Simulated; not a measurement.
# CdMoO4 (I4_1/a): band gap by G0W0 on LDA, part 2 of 3

Wanted: the gap of CdMoO4 (I4_1/a) with a many-body correction, and the time that it takes.

LDA, then G0W0 on it, plane waves, PAW. Known limits of the many-body steps: finite bands, screening cutoff and k mesh; no spin-orbit coupling in G0W0; d shells not analysed.

So far. Step 2 (The LDA band structure): Over mesh and path the gap is 2.290 eV, from k = (0.000, 0.000, 0.100) to k = (0.250, 0.250, -0.250). The least direct gap found is 2.341 eV, at k = (0.150, 0.150, -0.150). On the 6×6×6 mesh alone the same run gives 2.310 eV, so that mesh misses an edge of LDA: 2.310 − 2.290 = +0.020 eV.

### 3. G0W0 on the 4×4×4 mesh

G0W0 replaces the xc potential by a self-energy built once from the orbitals of the start. Levels are corrected in the window of bands that the input names, at points of the mesh.

This step: G0W0 on LDA, plane waves, PAW.

The input, input.yaml:

```yaml
crystal:
  lattice:
    - [-2.578, 2.578, 5.598]
    - [2.578, -2.578, 5.598]
    - [2.578, 2.578, -5.598]
  atoms:
    - { symbol: Cd, position: [0.75, 0.25, 0.5] }
    - { symbol: Cd, position: [0.0, 0.0, 0.0] }
    - { symbol: Mo, position: [0.25, 0.75, 0.5] }
    - { symbol: Mo, position: [0.5, 0.5, 0.0] }
    - { symbol: O, position: [0.0069584136, 0.907320453, 0.5872757431] }
    - { symbol: O, position: [0.657320453, 0.57004471, 0.4003620394] }
    - { symbol: O, position: [0.32004471, 0.4196826705, 0.4127242569] }
    - { symbol: O, position: [0.1696826705, 0.2569584136, 0.5996379606] }
    - { symbol: O, position: [0.7430415864, 0.342679547, 0.9127242569] }
    - { symbol: O, position: [0.092679547, 0.67995529, 0.0996379606] }
    - { symbol: O, position: [0.42995529, 0.8303173295, 0.0872757431] }
    - { symbol: O, position: [0.5803173295, 0.9930415864, 0.9003620394] }
kpoints:
  mp_grid: { grid: [4, 4, 4] }
hamiltonian:
  xc: lda
scf:
  occupations: { method: fixed }
gw:
  n_empty_bands: 816
  ecut_chi: 180.0
  qp_bands: [v4, c4]
  qp_kpoints: band_edges
  screening: { model: contour_deformation }
```

Launch:

```sh
dft run input.yaml --threads 3 --pin off --max-ram 92160MiB --backend cuda --events-out ev --progress --plain --runs-dir out --devices 1 --max-vram 13GiB
```

Numbers of over 12 decimals in the logs are rounded to 6 here.

The program printed:

```text
GPUs: using 1 of 1 available (devices: 1).
[...]
GPU FFT provider: cuFFT
GPU libraries: cuBLAS 13.8.2, cuFFT 12.4.0, cuSOLVER 12.3.4
Crystal: 12 atoms, lattice volume = 148.819 Å³
Basis set: ecut = 420 eV, 2899 PW (Γ)
Bands: 70, of which v1, the nominal top of the filled ones, is band 58 counted from 1 (57 counted from 0)
Symmetry: 8 space group operations
[...]
k-points: 14 of 64
[...]
GPU buffer pool allocated for 91125 grid points (all kernels)
[...]
SCF iter   1: F=—  HF=-30364.171983 eV  |F-HF|=—  |Δ(HF+E_count)|=         —  Δρ=1.83e-2  dr2=4.22e-1  ethr=1.77e-3  ⟨swp⟩=4.5  Hψ=3181  notcnv=0  defer=120
[...]
SCF iter   8: F=-30364.062312 eV  HF=-30364.062312 eV  |F-HF|=3.13e-9  |Δ(HF+E_count)|=   4.98e-8  Δρ=2.88e-6  dr2=1.37e-8  ethr=8.62e-11  ⟨swp⟩=8.0  Hψ=2965  notcnv=0
SCF 1 converged in 8 iterations: F = -30364.062312 eV  dr2 = 1.37e-8
[...]
NSCF: frozen V_eff on 14 k-points
the band table was solved once the SCF had ended and its energy, with any forces and stress, was formed, with the checks that follow a solve (3501 applications of the Hamiltonian). They found nothing against the state; the energy, forces and stress were not computed again (output.eigenvalues in the input reference)
[...]
G₀W₀ screening: q 1/14
[... further progress lines ...]
[...]
SCF converged after 8 iterations
Free energy (F): -30364.062312 eV
[...]
Internal energy: -30364.062312 eV  (E = F + TS)
E sigma→0 (E₀):  -30364.062312 eV
Fermi energy:    8.505778 eV
[...]
--- Band table (eV; the first three rows and the last of 14) ---
  k-point 0: bands = [... 54 lower, 7.9366, 8.2675, 8.5058, 8.5058, 10.8534, 12.1239, 12.3906, 12.5476, ... 8 higher]
  k-point 1: bands = [... 54 lower, 7.9423, 8.0444, 8.0550, 8.4473, 11.5704, 12.3085, 12.4132, 12.4962, ... 8 higher]
  k-point 2: bands = [... 54 lower, 7.9381, 7.9381, 7.9802, 7.9802, 12.3394, 12.3394, 12.5192, 12.5192, ... 8 higher]
  k-point 13: bands = [... 54 lower, 8.2746, 8.2746, 8.4010, 8.4010, 11.0668, 11.0668, 12.5044, 12.5044, ... 8 higher]
--- G₀W₀: contour deformation, 7 samples at zero and on the imaginary axis and 2 off it, 64 q-points, 816 empty bands' worth ---
  eigenvalues of the whole cell's RPA ε∞ on this k-mesh (on a slab, of 1 + 4πα/V) = 4.8233, 4.9737, 4.9737; static W/v taken at q = 0 is 0.202813
  gw.qp_kpoints: band_edges: 12 of 14 stored k-points solved, in 1 pass; an edge of the gap read off the rows below is read off those points alone
    valence top: of the k-points left out ik 2 came nearest to being solved in a further pass, in band 57 (counted from 1, as in the quasiparticle table): it holds the edge there only if its correction is more favourable than any solved in that band by at least 0.521 eV; those differ by 0.030 eV
    conduction bottom: of the k-points left out ik 2 came nearest to being solved in a further pass, in band 60 (counted from 1, as in the quasiparticle table): it holds the edge there only if its correction is more favourable than any solved in that band by at least 1.523 eV; those differ by 0.123 eV
    ik  band        ε_KS         Σx   Σc(E_QP)       V_xc       Z   E_QP_lin       E_QP  E_QP is
     0    55      7.9366   -26.0043     4.1330   -21.4026  0.7296     7.4640     7.4679  root
     0    56      8.2675   -26.1547     4.2520   -21.4353  0.7279     7.7964     7.8001  root
     0    57      8.5058   -26.1662     4.2920   -21.4138  0.7276     8.0418     8.0454  root
     0    58      8.5058   -26.1662     4.2920   -21.4138  0.7276     8.0418     8.0454  root
     0    59     10.8534   -14.4905    -4.4981   -20.1118  0.7804    11.9918    11.9766  root
     0    60     12.1239   -16.0940    -4.6268   -21.9478  0.7599    13.3744    13.3509  root
     0    61     12.3906   -14.3760    -4.3927   -19.8130  0.7678    13.4521    13.4348  root
     0    62     12.5476   -16.9678    -4.4824   -22.6786  0.7508    13.8024    13.7761  root
     1    55      7.9423   -25.7954     4.3333   -20.9760  0.7240     7.4517     7.4561  root
     1    56      8.0444   -25.8132     4.3816   -20.9457  0.7243     7.5541     7.5585  root
     1    57      8.0550   -26.3558     4.1863   -21.6876  0.7301     7.5690     7.5731  root
     1    58      8.4473   -26.5599     4.2913   -21.7977  0.7288     7.9726     7.9764  root
     1    59     11.5704   -15.3959    -4.5903   -21.1571  0.7655    12.7616    12.7413  root
     1    60     12.3085   -16.2616    -4.6514   -22.1469  0.7568    13.5675    13.5423  root
     1    61     12.4132   -16.2689    -4.5949   -22.0622  0.7513    13.6383    13.6116  root
     1    62     12.4962   -15.5480    -4.6311   -21.3659  0.7638    13.7056    13.6830  root
     3    55      7.8707   -26.4938     4.2625   -21.7264  0.7299     7.3612     7.3658  root
     3    56      8.2217   -26.0558     4.2727   -21.3100  0.7273     7.7446     7.7486  root
     3    57      8.3200   -26.0788     4.3022   -21.3115  0.7261     7.8511     7.8548  root
     3    58      8.4221   -26.3323     4.2510   -21.6125  0.7293     7.9496     7.9533  root
     3    59     11.2620   -14.9005    -4.5607   -20.6112  0.7727    12.4299    12.4119  root
     3    60     12.1080   -15.2252    -4.5672   -20.9537  0.7682    13.2893    13.2693  root
     3    61     12.3102   -15.7440    -4.5979   -21.5290  0.7611    13.5201    13.4974  root
     3    62     12.5286   -16.8242    -4.6063   -22.6646  0.7470    13.7917    13.7627  root
     4    55      7.7629   -26.0650     4.3584   -21.1975  0.7253     7.2488     7.2538  root
     4    56      8.0013   -25.7396     4.2681   -21.0018  0.7252     7.5275     7.5315  root
     4    57      8.0175   -26.3613     4.2211   -21.6545  0.7305     7.5276     7.5318  root
     4    58      8.2618   -26.3032     4.3251   -21.5028  0.7265     7.7825     7.7865  root
     4    59     12.0634   -16.0570    -4.6338   -21.8901  0.7554    13.2875    13.2627  root
     4    60     12.2141   -15.9648    -4.6182   -21.7758  0.7590    13.4306    13.4068  root
     4    61     12.3817   -16.4944    -4.5893   -22.2913  0.7525    13.6154    13.5892  root
     4    62     12.4794   -16.5386    -4.5724   -22.3448  0.7527    13.7396    13.7132  root
     5    55      7.9408   -26.1774     4.3025   -21.3855  0.7269     7.4470     7.4514  root
     5    56      7.9823   -25.6705     4.3893   -20.7972  0.7227     7.4939     7.4984  root
     5    57      8.1488   -26.3240     4.1967   -21.6550  0.7298     7.6727     7.6765  root
     5    58      8.2261   -26.3792     4.2709   -21.6362  0.7281     7.7502     7.7540  root
     5    59     11.9843   -16.0212    -4.6581   -21.8846  0.7548    13.2146    13.1896  root
     5    60     12.2741   -15.8224    -4.5828   -21.6077  0.7632    13.4988    13.4766  root
     5    61     12.4174   -16.3009    -4.5756   -22.0878  0.7548    13.6546    13.6287  root
     5    62     12.4568   -16.8652    -4.5892   -22.6737  0.7469    13.7044    13.6760  root
[...]
12    59     11.6429   -14.9319    -4.5555   -20.6367  0.7714    12.8108    12.7922  root
    12    60     11.8838   -15.4231    -4.5654   -21.1479  0.7672    13.0635    13.0432  root
    12    61     12.3854   -16.6420    -4.5608   -22.4267  0.7519    13.6353    13.6093  root
    12    62     12.5145   -16.9348    -4.5810   -22.7461  0.7483    13.7727    13.7447  root
    13    55      8.2746   -26.4215     4.1664   -21.7844  0.7304     7.8002     7.8039  root
    13    56      8.2746   -26.4215     4.1664   -21.7844  0.7304     7.8002     7.8039  root
    13    57      8.4010   -25.9290     4.2971   -21.1760  0.7254     7.9414     7.9450  root
    13    58      8.4010   -25.9290     4.2971   -21.1760  0.7254     7.9414     7.9450  root
    13    59     11.0668   -13.9348    -4.6102   -19.6620  0.7858    12.1989    12.1838  root
    13    60     11.0668   -13.9348    -4.6102   -19.6620  0.7858    12.1989    12.1838  root
    13    61     12.5044   -16.9812    -4.5678   -22.7800  0.7493    13.7626    13.7354  root
    13    62     12.5044   -16.9812    -4.5678   -22.7800  0.7493    13.7626    13.7354  root
```

It took 3.2 min on 1 × NVIDIA H100 80GB HBM3 (shared by 6 runs) with 3 threads of AMD EPYC 7R13 (Zen 3), shared host; peak memory 3.5 GiB.

Numbers from this step:

```yaml
bands_summed: 874
rpa_eps_infinity_on_this_mesh_eigenvalues: 4.823, 4.974, 4.974
plane_waves_in_the_screening_matrix: 833
q_points_in_the_mesh: 64
g0w0_gap_over_the_corrected_points: 3.882 eV
k_of_the_valence_top: 0, 0, 0
k_of_the_conduction_bottom: 0.25, 0.25, -0.25
starting_gap_on_the_mesh: 2.298 eV
z_at_the_valence_top: 0.7276
z_at_the_conduction_bottom: 0.7851
least_direct_g0w0_gap_over_the_corrected_points: 3.931 eV
```

Over 12 of 14 irreducible mesh points the G0W0 gap is 3.882 eV, from k = Γ to k = (0.250, 0.250, -0.250). The LDA gap of this run on the mesh is 2.298 eV. The two states that bound the G0W0 gap lie that far apart at the start, so the correction of the gap is 3.882 − 2.298 = +1.584 eV. The start of this run differs from the step before in mesh (6×6×6 and 4×4×4).

Labels follow the order of the start: v1 is the top filled band, c1 the lowest empty one; levels that stay degenerate share a row, the window can cut a multiplet, doubted levels are not marked in this list, bands outside the window were not corrected, and the list may be a part of the corrected levels. Levels before and after the correction, in eV, zero at the valence-band top of each column:

|  | conduction bottom | valence top |
| --- | --- | --- |
| Kohn-Sham | 2.30 | 0.00 |
| G0W0 | 3.88 | 0.00 |

|  | level | occupation | energy (eV) |
| --- | --- | --- | --- |
| Kohn-Sham | Γ v3 | 2 | -0.238 |
| Kohn-Sham | Γ v2-v1 | 2 | 0.000 |
| Kohn-Sham | Γ c1 | 0 | 2.348 |
| Kohn-Sham | Γ c2 | 0 | 3.618 |
| Kohn-Sham | Γ c3 | 0 | 3.885 |
| Kohn-Sham | (0.25 0.25 -0.25) v3 | 2 | -0.111 |
| Kohn-Sham | (0.25 0.25 -0.25) v2-v1 | 2 | -0.062 |
| Kohn-Sham | (0.25 0.25 -0.25) c1 | 0 | 2.298 |
| Kohn-Sham | (0.25 0.25 -0.25) c2 | 0 | 3.319 |
| Kohn-Sham | (0.25 0.25 -0.25) c3 | 0 | 3.788 |
| G0W0 | Γ v3 | 2 | -0.245 |
| G0W0 | Γ v2-v1 | 2 | 0.000 |
| G0W0 | Γ c1 | 0 | 3.931 |
| G0W0 | Γ c2 | 0 | 5.306 |
| G0W0 | Γ c3 | 0 | 5.389 |
| G0W0 | (0.25 0.25 -0.25) v3 | 2 | -0.101 |
| G0W0 | (0.25 0.25 -0.25) v2-v1 | 2 | -0.068 |
| G0W0 | (0.25 0.25 -0.25) c1 | 0 | 3.882 |
| G0W0 | (0.25 0.25 -0.25) c2 | 0 | 4.889 |
| G0W0 | (0.25 0.25 -0.25) c3 | 0 | 5.455 |

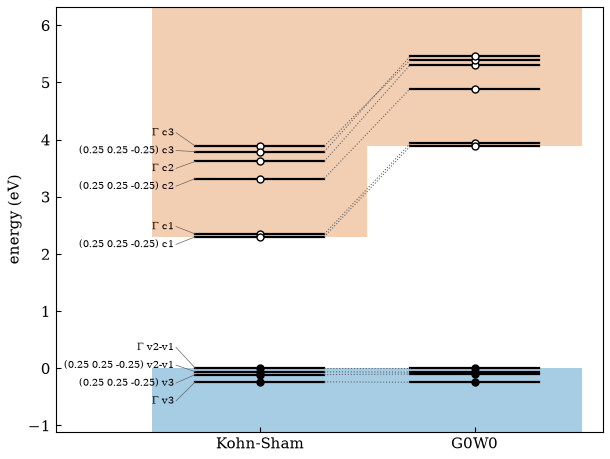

Levels before and after the correction. Shaded: valence and conduction bands. Filled marks are occupied levels, open marks empty ones.

The parts of the quasiparticle energy for the two states that bound the G0W0 gap, in eV on the run's own scale (QP = start + Σx + Σc − Vxc, with Σc at the quasiparticle energy):

| edge | k | band | start | Σx | Σc | Vxc | Z | QP |
| --- | --- | --- | --- | --- | --- | --- | --- | --- |
| valence top | Γ | 57 | 8.506 | −26.166 | 4.292 | −21.414 | 0.728 | 8.045 |
| conduction bottom | (0.250, 0.250, -0.250) | 59 | 10.803 | −14.031 | −4.590 | −19.745 | 0.785 | 11.927 |

[end of part 2 of 3]

[Paths, hosts, dates, memory and timing lines, banners, echoed tables and standing remarks are left out of the program output.]

[Logs are printed without paths, hosts, clocks, repeated set-up lines and the standing remarks that a program may print on its own settings, such as how far it seeks lower states.]

[Runs of the session that timed out or met a known fault of the program may be left out.]

[Cells called generated may have been cut or substituted from an entry of the Crystallography Open Database or the Materials Project.]

[Hosts, paths, dates, database ids (printed as entryN), source tags and the programs' standing remarks are cut or masked in the printed files.]

[Where an RPA ε∞ is given, it is that of the G0W0 mesh and is not shown converged in it. Names of k-points follow the symmetry that the program found, which can be lower than the space group named. Band edges on a path are those of the sampled points; other points can move an edge, and change direct to indirect where valleys lie close.]

[Hybrid gaps are those of their k-mesh and are not shown converged in it.]
